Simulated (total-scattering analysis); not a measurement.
# Liquid CdTe: partial g(r) and coordination numbers

The sample is liquid CdTe at 1800 K, 800 atoms in a periodic box. The method: classical molecular dynamics, Stillinger-Weber II-VI potential (Zhou et al., Phys. Rev. B 88, 085309 (2013)). The density is 6.23 g/cm³, the mean pressure 3.4 GPa at fixed volume. All curves are averages over 8.4 ps. How it was made: 800 atoms placed at random at 6.23 g/cm³, melted at 2600 K for 8 ps, cooled at 50 K/ps. Whether it lies above its melting point isn't tested.

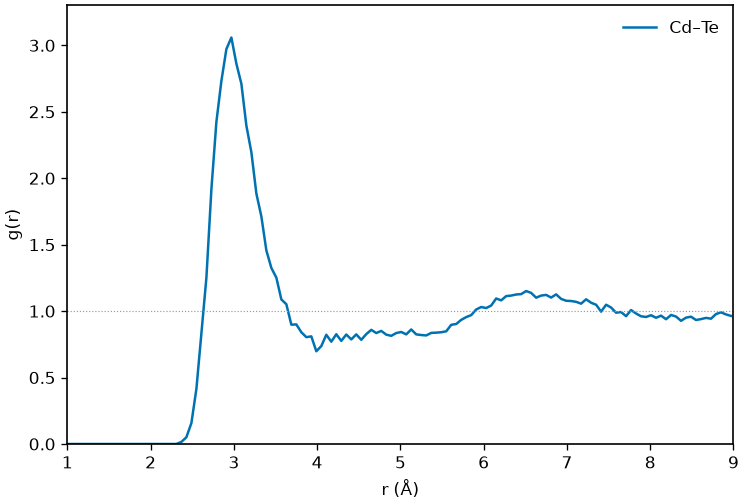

The Cd–Te curve has its first peak at 2.98 Å and its first minimum at 4.02 Å. Counting up to there gives 4.87 Te atoms around each Cd. g(r) doesn't fall to zero there (it stays at 0.76), so the count depends somewhat on where the shell is taken to end. Far out g(r) tends to 1, the average density: there is no long-range order. Te–Te and Cd–Cd are left out.

Unless a measurement is named, the values are calculated.

Cost of the run (LAMMPS, dynamics of 91800 steps in all, CdTe, 800 atoms): 2.8 min of wall time on 1 thread of Arm Neoverse V1, shared host.
